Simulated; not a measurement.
# AlP2H+ (quartet): correlated methods under varied settings

Aim: run AlP2H+ (quartet) at one geometry under a spread of methods and options, and see what each costs and gives.

Computed with an electronic-structure code, Gaussian basis. Level: the settings change from run to run.

23 further runs of the same task are left out: 1 for a known fault of the program, 9 that didn't finish, 13 set aside as unsound or not needed.

## 1. The geometry

The geometry is a PBE0/def2-TZVP stationary point (not a proven minimum) of the parent state, kept for this charge and spin.

4 atoms, charge 1, spin multiplicity 4.

Atoms are counted from 1 here; the program's logs count them from 0.

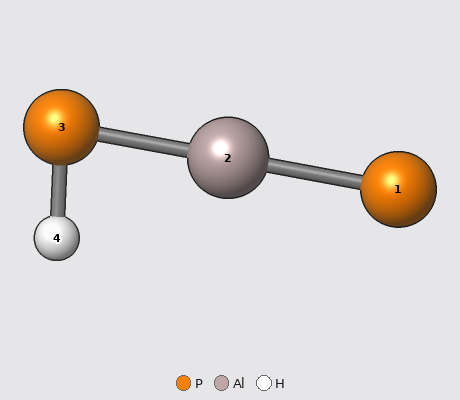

The structure; phosphorus orange, aluminium light grey, hydrogen white; atoms are numbered from 1 in the order of the file.

## 2. CASSCF(5,5)/6-31G

Contents of in.yaml:

```yaml
crystal:
  periodic: [false, false, false]
  atoms:
    - {symbol: P, position_ang: [0.000007, -0.304246, 2.733079]}
    - {symbol: Al, position_ang: [-0.000015, -0.348696, 0.492088]}
    - {symbol: P, position_ang: [0.000008, -0.387284, -1.698244]}
    - {symbol: H, position_ang: [0.000000, 1.040227, -1.526924]}
basis:
  gaussian: {orbitals: 6-31G}
total_charge: 1
magnetization: {spin_polarized: false, initial_magnetization: 3}
correlation: {active_space: {window: {electrons: 5, orbitals: 5}}}
output: {forces: true}
```

Started as:

```sh
dft run in.yaml --threads 1 --pin off --events-out ev --progress --plain --max-ram 2393MiB
```

Log:

```text
Functional definition: HF
  name "HF"
  cite "Fock, Z. Phys. 61, 126 (1930) doi:10.1007/BF01340294"
  parent pbe
  exchange = exact_x
  correlation = 0
450 factors; integrals over basis functions are off by at most 2.5e-4 eV
mean field evaluation 1: about -25130.5847 eV, gradient 1.1e1 eV
mean field evaluation 2: about -25130.5901 eV, gradient 1.1e1 eV
mean field evaluation 4: about -25131.2876 eV, gradient 1.4e0 eV
mean field evaluation 8: about -25131.2981 eV, gradient 5.6e-4 eV
mean field evaluation 16: about -25131.2961 eV, gradient 3.5e-1 eV
mean field evaluation 32: about -25130.0027 eV, gradient 1.6e0 eV
mean field -25131.29814876 eV, -923.5581723614 hartree, gradient 1.8e-6 eV, S^2 3.750000; 5 other end points of the search recorded, 0 dependent functions left out
reference -25131.29814876 eV, -923.5581723614 hartree; 23, 20 occupied and 18, 21 virtual orbitals, 450 factors
state -25131.79816835 eV, -923.5765477424 hartree
2 active orbitals were swapped for others, from the solution at -25131.59669236 eV, -923.5691436361 hartree to that at -25131.79816835 eV, -923.5765477424 hartree; typed "places" are swapped only where nearly empty or full, and so, without "given_window_search", are "orbital_numbers", "shells" and a window whose orbitals a file names under [Active]
the calculation of the forces begins
Total energy: -25131.79816835 eV, -923.5765477424 hartree
Atom 0 at     0.000007    -0.304246     2.733079 Å, force     0.000011     0.049610     2.093985 eV/Å
Atom 1 at    -0.000015    -0.348696     0.492088 Å, force    -0.000030    -0.343143     0.776007 eV/Å
Atom 2 at     0.000008    -0.387284    -1.698244 Å, force     0.000018    -0.626940    -2.465169 eV/Å
Atom 3 at     0.000000     1.040227    -1.526924 Å, force     0.000001     0.920474    -0.404823 eV/Å
Dipole moment:    -0.000018     0.114099     0.014369 e Å
```

Run time: 1.9 s. Hardware: 1 thread of Arm Neoverse V1, shared host.

From the report: 25 determinants; active occupations 1.97, 1.00, 1.00, 1.00, 0.03.

## 3. CCSDT(Q) on UHF/STO-3G

Changes to in.yaml since step 2:

```diff
@@ -8,6 +8,6 @@
 basis:
-  gaussian: {orbitals: 6-31G}
+  gaussian: {orbitals: STO-3G}
 total_charge: 1
-magnetization: {spin_polarized: false, initial_magnetization: 3}
-correlation: {active_space: {window: {electrons: 5, orbitals: 5}}}
+magnetization: {spin_polarized: true, initial_magnetization: 3}
+correlation: {method: ccsdt_q, electrons: outside_noble_gas, diis_vectors: 2}
 output: {forces: true}
```

Launched as before.

Log:

```text
Functional definition: HF
  name "HF"
  cite "Fock, Z. Phys. 61, 126 (1930) doi:10.1007/BF01340294"
  parent pbe
  exchange = exact_x
  correlation = 0
475 factors; integrals over basis functions are off by at most 2.7e-8 eV
mean field evaluation 1: about -24849.8681 eV, gradient 1.1e1 eV
mean field evaluation 2: about -24849.8777 eV, gradient 1.1e1 eV
mean field evaluation 4: about -24850.9248 eV, gradient 8.3e-1 eV
mean field evaluation 8: about -24850.9397 eV, gradient 5.0e-3 eV
mean field evaluation 16: about -24843.2396 eV, gradient 9.1e0 eV
mean field evaluation 32: about -24838.2176 eV, gradient 6.5e0 eV
mean field evaluation 64: about -24847.5013 eV, gradient 3.1e0 eV
mean field evaluation 96: about -24847.7848 eV, gradient 1.1e-1 eV
mean field evaluation 128: about -24845.6288 eV, gradient 1.2e-3 eV
mean field -24850.93974177 eV, -913.2551909382 hartree, gradient 6.5e-6 eV, S^2 3.765722; 4 other end points of the search recorded, 0 dependent functions left out
determinant -24850.93974177 eV, -913.2551909382 hartree, with singles and doubles -24853.20054384 eV, -913.3382738817 hartree
determinant -24848.50968067 eV, -913.1658878399 hartree, with singles and doubles -24851.37145303 eV, -913.2710560343 hartree
determinant -24847.78607669 eV, -913.1392958839 hartree, with singles and doubles -24850.41991863 eV, -913.2360877902 hartree
15 core orbitals not correlated: weight in the atoms' cores, before any rotation towards them, 0.999 or more for the frozen orbitals, at most 0.000 for the correlated occupied ones
reference -24850.93974177 eV, -913.2551909382 hartree; 8, 5 occupied and 5, 8 virtual orbitals, 475 factors
second order -1.57726110 eV of doubles, -0.00000000 eV of singles
cycle   1  -1.96668338 eV  change   -3.9e-1 eV  update   7.9e-2
cycle   2  -2.23299145 eV  change   -2.7e-1 eV  update   3.9e-2
cycle   3  -2.32294180 eV  change   -9.0e-2 eV  update   2.2e-2
cycle   4  -2.34581601 eV  change   -2.3e-2 eV  update   1.0e-2
cycle   5  -2.35443976 eV  change   -8.6e-3 eV  update   6.6e-3
cycle   6  -2.35683151 eV  change   -2.4e-3 eV  update   4.3e-3
cycle   7  -2.35696533 eV  change   -1.3e-4 eV  update   3.0e-3
cycle   8  -2.35790059 eV  change   -9.4e-4 eV  update   1.9e-3
cycle   9  -2.35741476 eV  change    4.9e-4 eV  update   1.0e-3
cycle  10  -2.35697384 eV  change    4.4e-4 eV  update   6.5e-4
cycle  11  -2.35639274 eV  change    5.8e-4 eV  update   4.0e-4
cycle  12  -2.35610686 eV  change    2.9e-4 eV  update   2.9e-4
cycle  13  -2.35578938 eV  change    3.2e-4 eV  update   2.2e-4
cycle  14  -2.35556782 eV  change    2.2e-4 eV  update   1.7e-4
cycle  15  -2.35543330 eV  change    1.3e-4 eV  update   1.2e-4
cycle  16  -2.35535809 eV  change    7.5e-5 eV  update   8.8e-5
cycle  17  -2.35531915 eV  change    3.9e-5 eV  update   5.9e-5
cycle  18  -2.35532635 eV  change   -7.2e-6 eV  update   3.8e-5
cycle  19  -2.35533336 eV  change   -7.0e-6 eV  update   2.6e-5
cycle  20  -2.35534461 eV  change   -1.1e-5 eV  update   1.7e-5
cycle  21  -2.35535124 eV  change   -6.6e-6 eV  update   1.3e-5
cycle  22  -2.35535993 eV  change   -8.7e-6 eV  update   1.0e-5
cycle  23  -2.35536541 eV  change   -5.5e-6 eV  update   7.6e-6
cycle  24  -2.35537009 eV  change   -4.7e-6 eV  update   5.6e-6
cycle  25  -2.35537319 eV  change   -3.1e-6 eV  update   4.1e-6
cycle  26  -2.35537480 eV  change   -1.6e-6 eV  update   2.8e-6
cycle  27  -2.35537528 eV  change   -4.7e-7 eV  update   2.0e-6
cycle  28  -2.35537571 eV  change   -4.3e-7 eV  update   1.5e-6
cycle  29  -2.35537562 eV  change    9.3e-8 eV  update   1.0e-6
perturbative correction -0.00293834 eV, -0.0001079819 hartree
the calculation of the forces begins
Total energy: -24853.29805573 eV, -913.3418573775 hartree
Atom 0 at     0.000007    -0.304246     2.733079 Å, force    -0.000004    -0.016101     0.349825 eV/Å
Atom 1 at    -0.000015    -0.348696     0.492088 Å, force     0.000001    -0.142770     0.803397 eV/Å
Atom 2 at     0.000008    -0.387284    -1.698244 Å, force     0.000001     0.209169    -0.836076 eV/Å
Atom 3 at     0.000000     1.040227    -1.526924 Å, force     0.000003    -0.050299    -0.317146 eV/Å
Dipole moment:    -0.000014     0.042146     0.105843 e Å
```

Wall time 13 s (1 thread of Arm Neoverse V1, shared host); peak memory 0.27 GiB.

From the report: ⟨S²⟩ of the determinant 3.766 (pure quartet: 3.75); correlation -2.3583 eV; T1 0.020; largest double amplitude 0.13.

## 4. CASSCF(5,8)/STO-3G

Changes to in.yaml since step 3:

```diff
@@ -10,4 +10,4 @@
 total_charge: 1
-magnetization: {spin_polarized: true, initial_magnetization: 3}
-correlation: {method: ccsdt_q, electrons: outside_noble_gas, diis_vectors: 2}
-output: {forces: true}
+magnetization: {spin_polarized: false, initial_magnetization: 3}
+correlation: {active_space: {window: {electrons: 5, orbitals: 8}}}
+accuracy: high
```

The command is unchanged.

Log:

```text
Functional definition: HF
  name "HF"
  cite "Fock, Z. Phys. 61, 126 (1930) doi:10.1007/BF01340294"
  parent pbe
  exchange = exact_x
  correlation = 0
490 factors; integrals over basis functions are off by at most 7.2e-9 eV
mean field evaluation 1: about -24849.8704 eV, gradient 1.4e1 eV
mean field evaluation 2: about -24849.8873 eV, gradient 1.4e1 eV
mean field evaluation 4: about -24850.8495 eV, gradient 1.5e0 eV
mean field evaluation 8: about -24850.8611 eV, gradient 1.5e-5 eV
mean field evaluation 16: about -24850.2582 eV, gradient 4.1e0 eV
mean field -24850.86105985 eV, -913.2522994308 hartree, gradient 6.1e-8 eV, S^2 3.750000; 2 other end points of the search recorded, 0 dependent functions left out
reference -24850.86105985 eV, -913.2522994308 hartree; 23, 20 occupied and 5, 8 virtual orbitals, 490 factors
state -24851.52154550 eV, -913.2765718308 hartree
Total energy: -24851.52154550 eV, -913.2765718308 hartree
```

Run time: 3.1 s. Hardware: 1 thread of Arm Neoverse V1, shared host.

From the report: 560 determinants; active occupations 1.95, 1.00, 0.99, 0.99, 0.04, 0.01, 0.01, 0.00.

## 5. CCSD(T) on UHF/cc-pVDZ

Changes to in.yaml since step 4:

```diff
@@ -8,6 +8,6 @@
 basis:
-  gaussian: {orbitals: STO-3G}
+  gaussian: {orbitals: cc-pVDZ}
 total_charge: 1
-magnetization: {spin_polarized: false, initial_magnetization: 3}
-correlation: {active_space: {window: {electrons: 5, orbitals: 8}}}
+magnetization: {spin_polarized: true, initial_magnetization: 3}
+correlation: {method: ccsd_t, electrons: outside_noble_gas}
 accuracy: high
```

The command is unchanged.

Log:

```text
Functional definition: HF
  name "HF"
  cite "Fock, Z. Phys. 61, 126 (1930) doi:10.1007/BF01340294"
  parent pbe
  exchange = exact_x
  correlation = 0
1219 factors; integrals over basis functions are off by at most 3.6e-9 eV
mean field evaluation 1: about -25134.1991 eV, gradient 8.9e0 eV
mean field evaluation 2: about -25134.2402 eV, gradient 8.9e0 eV
mean field evaluation 4: about -25135.1131 eV, gradient 1.2e0 eV
mean field evaluation 8: about -25135.1368 eV, gradient 1.8e-3 eV
mean field evaluation 16: about -25134.1989 eV, gradient 8.9e0 eV
mean field evaluation 32: about -25133.3335 eV, gradient 1.1e-1 eV
mean field evaluation 64: about -25133.1486 eV, gradient 1.9e-3 eV
mean field evaluation 96: about -25132.9052 eV, gradient 2.5e0 eV
mean field evaluation 128: about -25133.1286 eV, gradient 4.9e-1 eV
mean field evaluation 160: about -25133.1900 eV, gradient 2.0e-2 eV
mean field -25135.13680327 eV, -923.6992403124 hartree, gradient 3.0e-8 eV, S^2 3.775576; 7 other end points of the search recorded, 0 dependent functions left out
determinant -25135.13680327 eV, -923.6992403124 hartree, with singles and doubles -25141.97405290 eV, -923.9505046020 hartree
determinant -25133.33382433 eV, -923.6329820586 hartree, with singles and doubles -25140.48504882 eV, -923.8957847113 hartree
determinant -25133.19004036 eV, -923.6276980951 hartree, with singles and doubles -25140.37821331 eV, -923.8918585787 hartree
determinant -25133.14864197 eV, -923.6261767323 hartree, with singles and doubles -25140.48256935 eV, -923.8956935927 hartree
determinant -25133.11742906 eV, -923.6250296792 hartree, with singles and doubles -25140.17027449 eV, -923.8842169682 hartree
15 core orbitals not correlated: weight in the atoms' cores, before any rotation towards them, 1.000 or more for the frozen orbitals, at most 0.000 for the correlated occupied ones
reference -25135.13680327 eV, -923.6992403124 hartree; 8, 5 occupied and 36, 39 virtual orbitals, 1219 factors
second order -5.61584966 eV of doubles, -0.00000000 eV of singles
cycle   1  -6.83721881 eV  change    3.1e-5 eV  update   6.6e-4
cycle   2  -6.83721881 eV  change   -6.7e-9 eV  update   4.9e-4
cycle   3  -6.83720883 eV  change    1.0e-5 eV  update   2.8e-4
cycle   4  -6.83726267 eV  change   -5.4e-5 eV  update   1.6e-4
cycle   5  -6.83737527 eV  change   -1.1e-4 eV  update   9.1e-5
cycle   6  -6.83739516 eV  change   -2.0e-5 eV  update   5.6e-5
cycle   7  -6.83732858 eV  change    6.7e-5 eV  update   1.8e-5
cycle   8  -6.83731412 eV  change    1.4e-5 eV  update   7.3e-6
cycle   9  -6.83732144 eV  change   -7.3e-6 eV  update   3.3e-6
cycle  10  -6.83732417 eV  change   -2.7e-6 eV  update   9.3e-7
cycle  11  -6.83732446 eV  change   -2.9e-7 eV  update   3.7e-7
cycle  12  -6.83732412 eV  change    3.3e-7 eV  update   1.7e-7
cycle  13  -6.83732405 eV  change    7.4e-8 eV  update   6.8e-8
cycle  14  -6.83732406 eV  change   -1.4e-8 eV  update   3.9e-8
cycle  15  -6.83732406 eV  change    1.5e-9 eV  update   2.6e-8
cycle  16  -6.83732406 eV  change    6.4e-9 eV  update   8.4e-8
cycle  17  -6.83732406 eV  change   8.0e-11 eV  update   2.7e-8
cycle  18  -6.83732406 eV  change   -1.8e-9 eV  update   9.2e-9
cycle  19  -6.83732406 eV  change  -6.6e-10 eV  update   4.2e-9
cycle  20  -6.83732406 eV  change  -6.7e-10 eV  update   1.9e-9
cycle  21  -6.83732406 eV  change  -1.5e-10 eV  update  9.4e-10
perturbative correction -0.23961043 eV, -0.0088055209 hartree
Total energy: -25142.21373775 eV, -923.9593128579 hartree
```

It took 14 s on 1 thread of Arm Neoverse V1, shared host.

From the report: ⟨S²⟩ of the determinant 3.776 (pure quartet: 3.75); correlation -7.0769 eV; T1 0.019; largest double amplitude 0.05.

## 6. CCSD/STO-3G

Changes to in.yaml since step 5:

```diff
@@ -8,6 +8,7 @@
 basis:
-  gaussian: {orbitals: cc-pVDZ}
+  gaussian: {orbitals: STO-3G}
 total_charge: 1
 magnetization: {spin_polarized: true, initial_magnetization: 3}
-correlation: {method: ccsd_t, electrons: outside_noble_gas}
-accuracy: high
+hamiltonian: {xc: {name: r2SCAN}}
+correlation: {method: ccsd, electrons: valence, diis_vectors: 2}
+output: {forces: true}
```

Launched as before.

Log:

```text
Functional definition: r2SCAN
  name "r2SCAN"
  cite "Furness, Kaplan, Ning, Perdew & Sun, J. Phys. Chem. Lett. 11, 8208 (2020) doi:10.1021/acs.jpclett.0c02405"
  cite "Furness, Kaplan, Ning, Perdew & Sun, J. Phys. Chem. Lett. 11, 9248 (2020) doi:10.1021/acs.jpclett.0c03077"
  parent r2scan
  parameter k0 = 0.174
  parameter k1 = 0.065
  parameter a1 = 4.9479
  exchange = r2scan_x(k0 = k0, k1 = k1, a1 = a1)
  correlation = r2scan_c
295 factors; integrals over basis functions are off by at most 5.5e-5 eV
mean field evaluation 1: about -24889.8467 eV, gradient 1.4e1 eV
mean field evaluation 2: about -24889.8383 eV, gradient 1.4e1 eV
mean field evaluation 4: about -24891.5266 eV, gradient 1.1e0 eV
mean field evaluation 8: about -24891.5397 eV, gradient 6.3e-2 eV
mean field evaluation 16: about -24891.5398 eV, gradient 2.9e-6 eV
mean field -24891.53978812 eV, -914.7472151216 hartree, gradient 2.9e-6 eV, S^2 3.755651; 1 other end points of the search recorded, 0 dependent functions left out
15 core orbitals not correlated: weight in the atoms' cores, before any rotation towards them, 0.999 or more for the frozen orbitals, at most 0.000 for the correlated occupied ones
reference -24850.37574555 eV, -913.2344644594 hartree; 8, 5 occupied and 5, 8 virtual orbitals, 295 factors
second order -1.93795458 eV of doubles, -0.28973450 eV of singles
cycle   1  -2.43210942 eV  change   -2.1e-1 eV  update   7.4e-2
cycle   2  -2.59903096 eV  change   -1.7e-1 eV  update   2.6e-2
cycle   3  -2.65819777 eV  change   -5.9e-2 eV  update   1.4e-2
cycle   4  -2.67116606 eV  change   -1.3e-2 eV  update   6.9e-3
cycle   5  -2.67397137 eV  change   -2.8e-3 eV  update   4.4e-3
cycle   6  -2.67557874 eV  change   -1.6e-3 eV  update   2.2e-3
cycle   7  -2.67475054 eV  change    8.3e-4 eV  update   1.1e-3
cycle   8  -2.67494287 eV  change   -1.9e-4 eV  update   6.2e-4
cycle   9  -2.67470941 eV  change    2.3e-4 eV  update   3.1e-4
cycle  10  -2.67459165 eV  change    1.2e-4 eV  update   2.0e-4
cycle  11  -2.67441002 eV  change    1.8e-4 eV  update   1.1e-4
cycle  12  -2.67436814 eV  change    4.2e-5 eV  update   6.8e-5
cycle  13  -2.67430950 eV  change    5.9e-5 eV  update   4.8e-5
cycle  14  -2.67428494 eV  change    2.5e-5 eV  update   3.2e-5
cycle  15  -2.67427317 eV  change    1.2e-5 eV  update   1.9e-5
cycle  16  -2.67427729 eV  change   -4.1e-6 eV  update   1.1e-5
cycle  17  -2.67427597 eV  change    1.3e-6 eV  update   6.0e-6
cycle  18  -2.67427777 eV  change   -1.8e-6 eV  update   3.8e-6
cycle  19  -2.67427874 eV  change   -9.8e-7 eV  update   2.7e-6
cycle  20  -2.67428016 eV  change   -1.4e-6 eV  update   1.8e-6
cycle  21  -2.67428042 eV  change   -2.6e-7 eV  update   1.2e-6
the calculation of the forces begins
Total energy: -24853.05002597 eV, -913.3327424522 hartree
Atom 0 at     0.000007    -0.304246     2.733079 Å, force    -0.000005    -0.010812     0.345379 eV/Å
Atom 1 at    -0.000015    -0.348696     0.492088 Å, force     0.000002    -0.160994     0.780925 eV/Å
Atom 2 at     0.000008    -0.387284    -1.698244 Å, force    -0.000001     0.247510    -0.795429 eV/Å
Atom 3 at     0.000000     1.040227    -1.526924 Å, force     0.000003    -0.075704    -0.330875 eV/Å
Dipole moment:    -0.000014     0.041958     0.106703 e Å
```

It took 6.5 s on 1 thread of Arm Neoverse V1, shared host.

From the report: ⟨S²⟩ of the determinant 3.756 (pure quartet: 3.75); correlation -2.6743 eV; T1 0.021; largest double amplitude 0.12. The orbitals are Kohn-Sham ones, so correlation energy and T1 don't compare with those on Hartree-Fock orbitals.

## 7. CCSDT/STO-3G

Changes to in.yaml since step 6:

```diff
@@ -10,5 +10,4 @@
 total_charge: 1
-magnetization: {spin_polarized: true, initial_magnetization: 3}
-hamiltonian: {xc: {name: r2SCAN}}
-correlation: {method: ccsd, electrons: valence, diis_vectors: 2}
-output: {forces: true}
+magnetization: {spin_polarized: false, initial_magnetization: 3}
+hamiltonian: {xc: {name: B3LYP}}
+correlation: {method: ccsdt, electrons: outside_noble_gas}
```

Same command.

Log:

```text
Functional definition: B3LYP
  name "B3LYP"
  cite "Stephens, Devlin, Chabalowski & Frisch, J. Phys. Chem. 98, 11623 (1994) doi:10.1021/j100096a001"
  cite "Becke, Phys. Rev. A 38, 3098 (1988) doi:10.1103/PhysRevA.38.3098"
  cite "Lee, Yang & Parr, Phys. Rev. B 37, 785 (1988) doi:10.1103/PhysRevB.37.785"
  cite "Vosko, Wilk & Nusair, Can. J. Phys. 58, 1200 (1980) doi:10.1139/p80-159"
  parameter a0 = 0.2
  parameter ax = 0.72
  parameter ac = 0.81
  exchange = (1 - a0 - ax)*slater_x + ax*b88_x + a0*exact_x
  correlation = (1 - ac)*vwn_rpa_c + ac*lyp_c
475 factors; integrals over basis functions are off by at most 2.7e-8 eV
mean field evaluation 1: about -24891.9702 eV, gradient 1.8e1 eV
mean field evaluation 2: about -24891.9603 eV, gradient 1.8e1 eV
mean field evaluation 4: about -24893.3969 eV, gradient 3.0e0 eV
mean field evaluation 8: about -24893.4578 eV, gradient 6.1e-2 eV
mean field evaluation 16: about -24893.4578 eV, gradient 2.1e-6 eV
mean field -24893.45780728 eV, -914.8177010258 hartree, gradient 2.1e-6 eV, S^2 3.750000; 0 other end points of the search recorded, 0 dependent functions left out
mean field evaluation 32: about -24850.9244 eV, gradient 7.4e-1 eV
15 core orbitals not correlated: weight in the atoms' cores, before any rotation towards them, 0.999 or more for the frozen orbitals, at most 0.000 for the correlated occupied ones
reference -24850.37271914 eV, -913.2343532408 hartree; 8, 5 occupied and 5, 8 virtual orbitals, 475 factors
second order -1.91389419 eV of doubles, -0.26765167 eV of singles
cycle   1  -2.41866926 eV  change   -2.5e-1 eV  update   8.1e-2
cycle   2  -2.62710730 eV  change   -2.1e-1 eV  update   3.8e-2
cycle   3  -2.74561490 eV  change   -1.2e-1 eV  update   2.0e-2
cycle   4  -2.76472402 eV  change   -1.9e-2 eV  update   9.7e-3
cycle   5  -2.77107932 eV  change   -6.4e-3 eV  update   6.2e-3
cycle   6  -2.77259583 eV  change   -1.5e-3 eV  update   3.5e-3
cycle   7  -2.77440465 eV  change   -1.8e-3 eV  update   1.9e-3
cycle   8  -2.77543250 eV  change   -1.0e-3 eV  update   8.6e-4
cycle   9  -2.77571817 eV  change   -2.9e-4 eV  update   3.5e-4
cycle  10  -2.77567925 eV  change    3.9e-5 eV  update   1.7e-4
cycle  11  -2.77563907 eV  change    4.0e-5 eV  update   8.7e-5
cycle  12  -2.77563308 eV  change    6.0e-6 eV  update   4.1e-5
cycle  13  -2.77565581 eV  change   -2.3e-5 eV  update   2.4e-5
cycle  14  -2.77566770 eV  change   -1.2e-5 eV  update   1.5e-5
cycle  15  -2.77567033 eV  change   -2.6e-6 eV  update   8.6e-6
cycle  16  -2.77567071 eV  change   -3.8e-7 eV  update   5.5e-6
cycle  17  -2.77566782 eV  change    2.9e-6 eV  update   3.0e-6
cycle  18  -2.77566777 eV  change    5.2e-8 eV  update   1.8e-6
cycle  19  -2.77566875 eV  change   -9.8e-7 eV  update   1.0e-6
cycle  20  -2.77566903 eV  change   -2.7e-7 eV  update   6.0e-7
Total energy: -24853.14838817 eV, -913.3363571962 hartree
```

It took 1.8 s on 1 thread of Arm Neoverse V1, shared host.

From the report: correlation -2.7757 eV; T1 0.020; largest double amplitude 0.13. The orbitals are Kohn-Sham ones, so correlation energy and T1 don't compare with those on Hartree-Fock orbitals.

(Part 1 of 2 ends here.)
